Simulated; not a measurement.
# Ti6O: interstitial B, part 2 of 3

Aim: put interstitial B into a supercell of Ti6O (P-31m host), relax it, and see where its spin, its levels and any extra charge sit.

DFT PBE, scalar-relativistic, plane waves, PAW.

**4. The neutral defect**

Input file input.yaml:

```yaml
crystal:
  lattice:
    - [10.26, 0.0, 0.0]
    - [-5.13, 8.885421, 0.0]
    - [0.0, 0.0, 9.48]
  atoms:
    - { symbol: Ti, position: [0.1648971105, -0.0012047344, 0.1317030971] }
    - { symbol: Ti, position: [0.1654713896, 0.000304295, 0.6312083174] }
    - { symbol: Ti, position: [0.1682248278, 0.5038911646, 0.1306744276] }
    - { symbol: Ti, position: [0.1657391095, 0.5019013042, 0.6283510843] }
    - { symbol: Ti, position: [0.6643839654, -4.69216e-05, 0.1301240659] }
    - { symbol: Ti, position: [0.662533439, -0.005414497, 0.6189261291], spin: 0.2 }
    - { symbol: Ti, position: [0.6639193802, 0.4978634841, 0.1299066603] }
    - { symbol: Ti, position: [0.6648936439, 0.5011947774, 0.6305000062] }
    - { symbol: Ti, position: [6.71863e-05, 0.1641371408, 0.1302856399] }
    - { symbol: Ti, position: [0.0058952163, 0.1685585161, 0.6190474606], spin: 0.2 }
    - { symbol: Ti, position: [0.0013054614, 0.6658459954, 0.1314966615] }
    - { symbol: Ti, position: [-0.0002220112, 0.6655203014, 0.6310353652] }
    - { symbol: Ti, position: [0.4961809179, 0.1642052849, 0.1307228217] }
    - { symbol: Ti, position: [0.4983630698, 0.1641837137, 0.6282953715] }
    - { symbol: Ti, position: [0.5023504199, 0.6658228873, 0.1301496205] }
    - { symbol: Ti, position: [0.4993418937, 0.6642437761, 0.6303890212] }
    - { symbol: Ti, position: [0.3344224433, 0.3365764721, 0.1300226261] }
    - { symbol: Ti, position: [0.3361562086, 0.335394339, 0.6303678686] }
    - { symbol: Ti, position: [0.3341489226, 0.8354516243, 0.1316024981] }
    - { symbol: Ti, position: [0.334536949, 0.834492005, 0.6310082686] }
    - { symbol: Ti, position: [0.8359674606, 0.3357370875, 0.1299207343] }
    - { symbol: Ti, position: [0.8315715836, 0.3377334571, 0.6186018206], spin: 0.2 }
    - { symbol: Ti, position: [0.8361440483, 0.8321212553, 0.1309655249] }
    - { symbol: Ti, position: [0.8360387649, 0.8346319972, 0.628495985] }
    - { symbol: Ti, position: [-0.0001584936, 0.3357680555, 0.3697666026] }
    - { symbol: Ti, position: [0.006473402, 0.3375031583, 0.8810256275], spin: 0.2 }
    - { symbol: Ti, position: [0.0014929115, 0.8356333424, 0.3684534] }
    - { symbol: Ti, position: [-5.31749e-05, 0.8344046571, 0.8689639028] }
    - { symbol: Ti, position: [0.5024093375, 0.3366944519, 0.3698234928] }
    - { symbol: Ti, position: [0.499454359, 0.3353321208, 0.8695141763] }
    - { symbol: Ti, position: [0.4959400994, 0.8320449275, 0.3690201112] }
    - { symbol: Ti, position: [0.4987084228, 0.8345645835, 0.8713252662] }
    - { symbol: Ti, position: [0.3341535303, -0.0010944802, 0.3683859796] }
    - { symbol: Ti, position: [0.3348230418, 0.0001949505, 0.8688007921] }
    - { symbol: Ti, position: [0.334211295, 0.4978220152, 0.3699151092] }
    - { symbol: Ti, position: [0.3364981808, 0.5011902517, 0.8693402798] }
    - { symbol: Ti, position: [0.8358384738, 7.82025e-05, 0.3700394367] }
    - { symbol: Ti, position: [0.8322521164, -0.0052990733, 0.8809885932], spin: 0.2 }
    - { symbol: Ti, position: [0.8358759394, 0.5040875026, 0.3691443201] }
    - { symbol: Ti, position: [0.8361712315, 0.5013874893, 0.8714019796] }
    - { symbol: Ti, position: [0.1682490699, 0.1644155927, 0.3693391034] }
    - { symbol: Ti, position: [0.1659632618, 0.1640734606, 0.871675281] }
    - { symbol: Ti, position: [0.1645486142, 0.6660040228, 0.368223201] }
    - { symbol: Ti, position: [0.1655983298, 0.6652836532, 0.8687325527] }
    - { symbol: Ti, position: [0.6643457376, 0.1644250016, 0.3698171495] }
    - { symbol: Ti, position: [0.6626072941, 0.1683140119, 0.8812064559], spin: 0.2 }
    - { symbol: Ti, position: [0.6637517933, 0.666014058, 0.3698462754] }
    - { symbol: Ti, position: [0.6650881285, 0.6641237579, 0.8695070805] }
    - { symbol: O, position: [0.0026968871, -0.0013068695, 0.0018575627] }
    - { symbol: O, position: [0.0013180702, -0.0022148361, 0.4983482488] }
    - { symbol: O, position: [0.0014836817, 0.503669221, 0.0016327541] }
    - { symbol: O, position: [0.0025129191, 0.5038462017, 0.4981371457] }
    - { symbol: O, position: [0.496357765, -0.0025313213, 0.0017780505] }
    - { symbol: O, position: [0.4961872545, -0.0012348739, 0.4982224918] }
    - { symbol: O, position: [0.5002766497, 0.5001823808, 0.0003068197] }
    - { symbol: O, position: [0.5001776745, 0.5002548974, 0.4995951657] }
    - { symbol: B, position: [0.8334482528, 0.1672453562, 0.7499890248], spin: 0.2 }
magnetization:
  spin_polarized: true
basis:
  ecutwfc: 420
  fft_grid_basis: typed
kpoints:
  mp_grid: { grid: [3, 3, 1] }
hamiltonian:
  xc: pbe
  pseudopotentials: { kind: paw }
scf:
  occupations: { method: gaussian, width: 0.05 }
output:
  forces: true
  stress: false
  eigenvalues: true
  bader: true
  write_density: true
  volumetric_format: npy
  populations: true
```

On the command line:

```
$ dft run input.yaml --threads 8 --pin off --max-ram 16384MiB --backend cpu --events-out ev --progress --plain --runs-dir out
```

Output:

```text
Warning: RAYON_NUM_THREADS=8 ignored (pool sized by the plan → 8); use --threads N
Engine: dft, x86_64-unknown-linux-gnu
Pseudopotentials: kind: paw
Pseudopotential: Ti, paw, valence charge 12, recommended cutoff 420 eV (normal), Ti.paw
Pseudopotential: O, paw, valence charge 6, recommended cutoff 420 eV (normal), O.paw
Pseudopotential: B, paw, valence charge 3, recommended cutoff 420 eV (normal), B.paw
Functional definition: PBE
  parameter kappa = 0.804
  parameter beta = 0.06672455060314922
  exchange = pbe_x(kappa = kappa, mu = beta*pi^2/3)
  correlation = pbe_c(beta = beta)
Crystal: 57 atoms, lattice volume = 864.239 Å³
Basis set: ecut = 420 eV, 16855 PW (Γ), exchange–correlation on 144×144×128 points (8 copies of the dense FFT grid, shifted against one another)
Bands: 378, of which v1, the nominal top of the filled ones, is band 314 counted from 1 (313 counted from 0)
Symmetry: 1 space group operations
Space group: P1 (ITA 1), of the structure as read, at distance tolerance 9.5e-5 Å
Magnetic group: BNS 1.1 (UNI 1), of the structure as read, at distance tolerance 9.5e-5 Å
k-points: 5 of 9 (time reversal used)
Non-local potential: Ti, projectors of the file, l = 0: 3, l = 1: 2, l = 2: 3, l = 3: 1
Non-local potential: O, projectors of the file, l = 0: 2, l = 1: 2, l = 2: 1
Non-local potential: B, projectors of the file, l = 0: 2, l = 1: 2, l = 2: 1
PAW form: soft (Blöchl's): semilocal exchange-correlation on the pseudo side does not see the compensation charge
PAW one-centre angular grid: Ti, 590 points (default); XC on 64 Gauss nodes
PAW one-centre angular grid: O, 110 points (default); XC on 64 Gauss nodes
PAW one-centre angular grid: B, 110 points (default); XC on 64 Gauss nodes
Initial density: superposition of atomic densities (chi_scale 0.1, normalization cell, long waves kept (reshape's long-wave potential 0.07 eV rms))
Starting moments: Σ|m| = 1.4 μB on 7 of 57 sites
Initial wavefunctions: pseudopotential atomic-orbital guess
Functional: x = pbe(κ = 0.804, μ = 0.2195149727645171), c = pbe(β = 0.06672455060314922)
SCF iter   1: F=—  HF=-124731.006691 eV  |F-HF|=—  |Δ(HF+E_count)|=         —  Δρ=5.49e-2 (↑5.49e-2 ↓5.45e-2)  dr2=1.84e2  dr2_m=8.53e-2  M=0.144 μB ∫|m|=0.386 μB  β_m=0.30  ethr=3.10e-3  ⟨swp⟩=8.5  Hψ=16636  notcnv=0
Mixer restart at iter 1: flushing history
preconditioner: auto → Kerker (q_TF=auto, 2.586 Å⁻¹)  [metal: Δε(μ)=0.003 eV  Ē_g=4.115 eV  σ=0.050 eV  W_gap=0.04  n_scr=252 (ndim 8)  ℏωp=19.7 eV  f_vac=0.000  D(μ)=44.37/eV (n_scr^D=404)]
spin=Collinear: Kerker preconditioning applied to the charge; magnetization (m = ρ↑ − ρ↓) channel mixes plain (no charge-response kernel on spin).
SCF iter   2: F=—  HF=-124712.226597 eV  |F-HF|=—  |Δ(HF+E_count)|=    1.88e1  Δρ=2.31e-2 (↑2.30e-2 ↓2.31e-2)  dr2=5.56e1  dr2_m=4.51e-2  M=0.124 μB ∫|m|=0.340 μB  β_m=0.40  ethr=3.10e-3  ⟨swp⟩=3.2  Hψ=5941  notcnv=0  defer=468
[... 16 lines left out ...]
SCF iter  19: F=—  HF=-124704.506575 eV  |F-HF|=—  |Δ(HF+E_count)|=   4.54e-9  Δρ=1.31e-6 (↑1.27e-6 ↓1.31e-6)  dr2=1.15e-7  dr2_m=1.85e-9  M=-0.000 μB ∫|m|=0.001 μB  β_m=0.47  ethr=1.90e-11  ⟨swp⟩=2.0  Hψ=4564  notcnv=0  defer=496
SCF iter  20: F=—  HF=-124704.506575 eV  |F-HF|=—  |Δ(HF+E_count)|=   5.47e-9  Δρ=5.29e-7 (↑4.46e-7 ↓5.29e-7)  dr2=6.33e-9  dr2_m=1.09e-9  M=-0.000 μB ∫|m|=0.001 μB  β_m=0.56  ethr=1.59e-11  ⟨swp⟩=9.3  Hψ=14491  notcnv=0
SCF iter  21: F=-124704.506575 eV  HF=-124704.506575 eV  |F-HF|=3.87e-9  |Δ(HF+E_count)|=  9.60e-10  Δρ=4.66e-7 (↑4.66e-7 ↓2.73e-7)  dr2=4.99e-9  dr2_m=6.14e-10  M=-0.000 μB ∫|m|=0.000 μB  ethr=1.01e-12  ⟨swp⟩=2.0  Hψ=6877  notcnv=0
SCF 1 converged in 21 iterations: F = -124704.506575 eV  dr2 = 4.99e-9
WARN: the starting moments were not kept: the SCF closed with an absolute magnetisation of 4.6e-4 μB, where they sum to 1.4 μB in size (7 sites). That is at most 0.1 of that sum. Measured as dr2_m measures the in/out step, that magnetisation stands 2.5e-9 eV from none, at or under the dr2_threshold of 1.0e-7 eV: it is no larger than a step whose dr2_m would equal this threshold. The system may hold no moment; this SCF shows only that its start led to no more than that. To try another start: raise the starting moments (crystal.atoms[].spin, magnetization.per_species, magnetization.initial_magnetization, or on a non-collinear deck that types none of these the spinor_matrix: blocks that start its atoms; where the total moment is fixed, keep their sum and leave initial_magnetization as it is; typed ones take the place of any that the run laid by itself, positive ones on a crystal's lanthanoids without a Hubbard term where scf.initial_density.shell_occupations: [] is typed) or, if the notice of its spin-set hold's release reads "site moments contracting" or "site moments show no strong build", lengthen the hold (scf.mixing.spin_hold: { on: { confirm: 4 } }). Each may lead to a state that holds a moment. A second SCF, from the converged charge density, with the starting moments and any scf.initial_density.shell_occupations laid on it anew, would have followed, and was not run: the deck does not ask for one (magnetization.retry_lost_moments is false, the default). To let it run, set magnetization.retry_lost_moments: true and run the deck again, where that key's refused combinations let it; where memory then withholds it, that run's warning says so.
SCF converged after 21 iterations
Magnetization: -0.0002 μB (313.4999 up, 313.5001 down)
Absolute magnetization: 0.0005 μB (∫|ρ↑−ρ↓|, with the PAW one-centre terms)
Spin contamination: 0.0000 ħ² per cell (⟨S²⟩ above its minimum at these occupations)
Per-site moments (μB) at R_I (Å): [(1.6573347472186954e-6, 0.8536792780245616), (5.045746875834039e-6, 0.8633069331758252), (7.470107544992197e-7, 0.8671651967130384), (-1.4414041689213376e-5, 0.8615476579376998), (1.3532544122702912e-6, 0.8661629790032046), (2.2693763758164942e-6, 0.8551044449935813), (-8.194158547254967e-6, 0.8622079896401987), (-3.5697167635929657e-6, 0.8632861703409249), (7.466292001331294e-7, 0.866268056673351), (2.081797163506957e-6, 0.8552943771753815), (1.70484184159619e-6, 0.8541193662536806), (4.702421768613896e-6, 0.8639051485289078), (2.4368464093369603e-7, 0.8676155905248408), (-1.4464360252209881e-5, 0.8616801775973197), (-8.044728998597234e-6, 0.8620792041106523), (-3.4618554996222544e-6, 0.8635755038910539), (-8.409985921072678e-6, 0.8622253021692763), (-4.004770285448066e-6, 0.8636433406282711), (1.3550349685977505e-6, 0.8535072701646578), (4.477921436604761e-6, 0.863366039882612), (6.629949632329031e-7, 0.8658225574688622), (2.018322306864228e-6, 0.8549563771836877), (1.9608026605251668e-7, 0.8670823446687319), (-1.484220819135407e-5, 0.8614605274045772), (9.069858606936121e-7, 0.8660827272573928), (2.090770614715574e-6, 0.8557484528924741), (1.914417999787943e-6, 0.8541006514781293), (5.4640523091268165e-6, 0.8634620130015774), (-7.997402109557994e-6, 0.8621692593977454), (-3.5520431897831975e-6, 0.8636828272403865), (7.649616290034433e-7, 0.8674157252561023), (-1.4005067225992192e-5, 0.8617069580860459), (1.470479023317115e-6, 0.853504471507419), (4.6757872944307485e-6, 0.8636051251879272), (-8.2230412400018e-6, 0.8622178213748727), (-3.453014413623444e-6, 0.863554236871531), (1.1091654567010379e-6, 0.865527075560771), (2.2152781680848975e-6, 0.8554941650149994), (2.7103580171220567e-7, 0.8674929220357899), (-1.4543125618272953e-5, 0.8615053195904697), (1.9990719413780615e-7, 0.8676097801589494), (-1.531559626749569e-5, 0.8619056956949452), (1.2236272735391277e-6, 0.8536602493401404), (4.46747354710505e-6, 0.8633019476507844), (6.554318398683667e-7, 0.8667297293676633), (2.0007407478575593e-6, 0.8552415735398738), (-8.409687101847107e-6, 0.8620822463769533), (-3.989038976906166e-6, 0.8634861264175488), (-4.908423758383724e-11, 0.8536792780245616), (-6.848418665553947e-9, 0.8541006514781293), (-1.8238620841310308e-10, 0.8541193662536806), (9.52822234160946e-9, 0.8536602493401404), (-1.321653022445506e-8, 0.8535072701646578), (-5.799754543001161e-9, 0.853504471507419), (7.146572290994913e-7, 0.8620792041106523), (7.136451305753345e-7, 0.8620822463769533), (-2.624735649416261e-7, 0.8884694230469025)]
Free energy (F): -124704.506575 eV
Harris-Foulkes:  -124704.506575 eV  (|F-HF|=3.87e-9)
Internal energy: -124704.465483 eV  (E = F + TS)
E sigma→0 (E₀):  -124704.486029 eV
Entropy (-TS):   -0.041092 eV (-0.721 meV/atom)
Fermi energy:    13.539874 eV
--- Per-component energies (eV) ---
  E_band       = -7339.952862
  E_kinetic    = 14546.342689
  E_local      = -41634.785580  (includes V_loc(G=0)·N_el)
  E_nonlocal   = 765.511538
  E_hartree    = 17062.518769
  E_xc         = -5314.908652
  E_vxc        = -6664.711281  (∫ρ·V_xc dr)
  E_paw        = -51620.896091  (= ΣΔE_a)
  E_vpaw       = -8477.372053  (= ΣTr[D̂ρ^β])
  E_aug_tail   = 0.024670  (compensation charges beyond the density's cutoff)
  E_ewald      = -58508.272826
  E_smearing   = -0.041092  (= −TS)
  E_closure    = -0.000000  (closes the sum)
  Σ components = -124704.506575   (vs F -124704.506575, Δ=0.00e0)
--- Forces (eV/Å), atoms counted from 1 ---
  atom   1  Ti     0.00312989    -0.00794534     0.00926163
  atom   2  Ti     0.01427092     0.01993633    -0.00405514
  atom   3  Ti    -0.00156632     0.00897365    -0.01017776
  atom   4  Ti    -0.00194349     0.01058760     0.01833853
  atom   5  Ti     0.00582058    -0.00038910     0.03199244
  atom   6  Ti     0.02110545    -0.00042807    -0.00457587
  atom   7  Ti    -0.00806217    -0.00159928    -0.00943574
  atom   8  Ti     0.00795461    -0.00683916     0.00427412
  atom   9  Ti     0.00345185     0.01146712     0.02798816
  atom  10  Ti    -0.00993428     0.01284492    -0.00373136
  atom  11  Ti     0.00808059     0.01242596     0.01193538
  atom  12  Ti    -0.01620277    -0.00102383    -0.00699045
  atom  13  Ti    -0.00246943    -0.01123730    -0.01793248
  atom  14  Ti    -0.01193971    -0.00508036     0.02475190
  atom  15  Ti    -0.00115716    -0.00155200    -0.01615922
  atom  16  Ti    -0.00149127     0.00308103     0.00139125
  atom  17  Ti     0.00181201    -0.00419783    -0.01364778
  atom  18  Ti    -0.00274800    -0.00069899     0.01196009
  atom  19  Ti    -0.00794495    -0.00113245     0.00451216
  atom  20  Ti     0.01568043    -0.01429123     0.00167646
  atom  21  Ti    -0.00347997    -0.00346549     0.04039103
  atom  22  Ti    -0.00288938    -0.02036698     0.00474674
  atom  23  Ti     0.00392691    -0.00367697    -0.02711767
  atom  24  Ti     0.01018959    -0.01390567     0.02492830
  atom  25  Ti     0.00623933     0.00249240    -0.03268989
  atom  26  Ti     0.00032563    -0.01315332     0.00502234
  atom  27  Ti     0.00900627    -0.00434438    -0.01305837
  atom  28  Ti    -0.01294967    -0.01651500     0.00187670
  atom  29  Ti    -0.00385091    -0.00416269     0.01431119
  atom  30  Ti    -0.00119693    -0.00286055    -0.00739965
  atom  31  Ti     0.00060447     0.00341290     0.02750683
  atom  32  Ti    -0.01274101    -0.01553463    -0.01327939
  atom  33  Ti    -0.00853983    -0.00637113    -0.01165217
  atom  34  Ti    -0.01050913     0.01941561     0.00438746
  atom  35  Ti     0.00125102     0.00571133     0.01188117
  atom  36  Ti    -0.00571223    -0.00480097    -0.00238846
  atom  37  Ti    -0.01353025    -0.00015332    -0.03873641
  atom  38  Ti    -0.02081898     0.00344023     0.00063819
  atom  39  Ti     0.00506385     0.00934183     0.01249494
  atom  40  Ti    -0.00612584     0.02271424    -0.02062500
  atom  41  Ti     0.00465293    -0.01222461     0.01327852
  atom  42  Ti     0.01097994    -0.00871733    -0.01655803
  atom  43  Ti    -0.00232958     0.00946231    -0.00828253
  atom  44  Ti     0.02716970     0.00722417     0.00690294
  atom  45  Ti    -0.00359685    -0.00151458    -0.03040441
  atom  46  Ti     0.00563135     0.01231668     0.00445339
  atom  47  Ti    -0.00084465    -0.00423886     0.01376235
  atom  48  Ti     0.00058296     0.00858967    -0.00288847
  atom  49  O      0.01827011    -0.02097693    -0.00707406
  atom  50  O      0.04061693    -0.00693924    -0.00432178
  atom  51  O      0.01086111     0.03278897    -0.00170185
  atom  52  O     -0.01134218     0.03663965     0.00189380
  atom  53  O     -0.03374553    -0.00360646    -0.00152140
  atom  54  O     -0.01659395    -0.02201592    -0.00510027
  atom  55  O      0.00039105    -0.00140355     0.00426212
  atom  56  O     -0.00528265     0.00033488    -0.00630655
  atom  57  B      0.00446983    -0.00583735    -0.00301217
  max |Σ_I F_I| component: 4.23e-6 eV/Å
--- Band table (eV; the first three rows and the last of 10) ---
[... 4 lines left out ...]
--- Löwdin populations: 57 sites ---
  site symbol       q [e]    m [muB]
     0     Ti     11.7413     0.0000
     1     Ti     11.7516     0.0000
     2     Ti     11.7344     0.0000
     3     Ti     11.7073    -0.0000
     4     Ti     11.7421     0.0000
     5     Ti     11.5988     0.0000
     6     Ti     11.7356    -0.0000
     7     Ti     11.7425    -0.0000
     8     Ti     11.7422     0.0000
     9     Ti     11.5987     0.0000
    10     Ti     11.7413     0.0000
    11     Ti     11.7515     0.0000
    12     Ti     11.7346     0.0000
    13     Ti     11.7071    -0.0000
    14     Ti     11.7358    -0.0000
    15     Ti     11.7425    -0.0000
    16     Ti     11.7356    -0.0000
    17     Ti     11.7424    -0.0000
    18     Ti     11.7410     0.0000
    19     Ti     11.7511     0.0000
    20     Ti     11.7423     0.0000
    21     Ti     11.5989     0.0000
    22     Ti     11.7346     0.0000
    23     Ti     11.7075    -0.0000
    24     Ti     11.7423     0.0000
    25     Ti     11.5988     0.0000
    26     Ti     11.7414     0.0000
    27     Ti     11.7511     0.0000
    28     Ti     11.7358    -0.0000
    29     Ti     11.7425    -0.0000
    30     Ti     11.7347     0.0000
    31     Ti     11.7071    -0.0000
    32     Ti     11.7411     0.0000
    33     Ti     11.7514     0.0000
    34     Ti     11.7357    -0.0000
    35     Ti     11.7426    -0.0000
    36     Ti     11.7423     0.0000
    37     Ti     11.5989     0.0000
    38     Ti     11.7345     0.0000
    39     Ti     11.7068    -0.0000
    40     Ti     11.7346     0.0000
    41     Ti     11.7077    -0.0000
    42     Ti     11.7413     0.0000
    43     Ti     11.7513     0.0000
    44     Ti     11.7424     0.0000
    45     Ti     11.5990     0.0000
    46     Ti     11.7357    -0.0000
    47     Ti     11.7420    -0.0000
    48      O      6.6557    -0.0000
    49      O      6.6557    -0.0000
    50      O      6.6558    -0.0000
    51      O      6.6557    -0.0000
    52      O      6.6558    -0.0000
    53      O      6.6558    -0.0000
    54      O      6.6626     0.0000
    55      O      6.6624     0.0000
    56      B      4.1086    -0.0000
  spilling = 0.011341 (of n_electrons = 627.000000)
--- Bader charges: 57 sites ---
  site symbol  charge [e]  shift [e]    m [muB]
     0     Ti      0.2613     0.0001     0.0000
     1     Ti      0.1638     0.0000     0.0000
     2     Ti      0.2730     0.0000     0.0000
     3     Ti      0.2835     0.0000     0.0000
     4     Ti      0.1722     0.0000     0.0000
     5     Ti      0.6997     0.0000     0.0000
     6     Ti      0.2715     0.0000     0.0000
     7     Ti      0.2275     0.0000     0.0000
     8     Ti      0.1699     0.0000     0.0000
     9     Ti      0.6994     0.0000     0.0000
    10     Ti      0.2464     0.0001     0.0000
    11     Ti      0.1741     0.0000     0.0000
    12     Ti      0.2665     0.0000     0.0000
    13     Ti      0.2923     0.0000     0.0000
    14     Ti      0.2656     0.0000     0.0000
    15     Ti      0.2283     0.0000     0.0000
    16     Ti      0.2680     0.0000     0.0000
    17     Ti      0.2282     0.0000     0.0000
    18     Ti      0.2570     0.0001     0.0000
    19     Ti      0.1672     0.0000     0.0000
    20     Ti      0.1753     0.0000     0.0000
    21     Ti      0.6984     0.0000     0.0000
    22     Ti      0.2613     0.0000     0.0000
    23     Ti      0.2921     0.0000     0.0000
    24     Ti      0.1688     0.0000     0.0000
    25     Ti      0.6976     0.0000     0.0000
    26     Ti      0.2519     0.0001     0.0000
    27     Ti      0.1722     0.0000     0.0000
    28     Ti      0.2681     0.0000     0.0000
    29     Ti      0.2269     0.0000     0.0000
    30     Ti      0.2577     0.0000     0.0000
    31     Ti      0.2941     0.0000     0.0000
    32     Ti      0.2662     0.0001     0.0000
    33     Ti      0.1622     0.0000     0.0000
    34     Ti      0.2677     0.0000     0.0000
    35     Ti      0.2255     0.0000     0.0000
    36     Ti      0.1714     0.0000     0.0000
    37     Ti      0.7012     0.0000     0.0000
    38     Ti      0.2741     0.0000     0.0000
    39     Ti      0.2931     0.0000     0.0000
    40     Ti      0.2729     0.0000     0.0000
    41     Ti      0.2847     0.0000     0.0000
    42     Ti      0.2498     0.0001     0.0000
    43     Ti      0.1654     0.0000     0.0000
    44     Ti      0.1684     0.0000     0.0000
    45     Ti      0.6989     0.0000     0.0000
    46     Ti      0.2694     0.0000     0.0000
    47     Ti      0.2319     0.0000     0.0000
    48      O     -1.4830     0.0001     0.0000
    49      O     -1.4831     0.0001     0.0000
    50      O     -1.4832     0.0001     0.0000
    51      O     -1.4831     0.0001     0.0000
    52      O     -1.4831     0.0001     0.0000
    53      O     -1.4830     0.0001     0.0000
    54      O     -1.4796     0.0000     0.0000
    55      O     -1.4795     0.0000     0.0000
    56      B     -2.2251     0.0005     0.0000
  estimated error of the sums over rays = 1.0e-3 e
```

Wall time 5.4 min (8 threads of AMD EPYC 7R43 (Zen 3), shared host); peak memory 11 GiB.

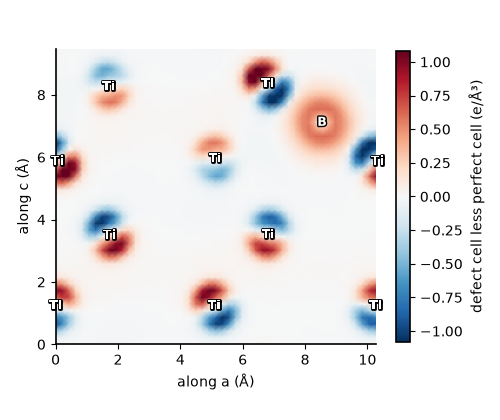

Density of the defect cell less that of the perfect one in a lattice plane of the grid's cell (edges 10.26 and 9.48 Å, at 0.164 of the third edge), which holds Ti and B; moved atoms show as pairs of gain and loss.

(Part 2 of 3 ends here.)
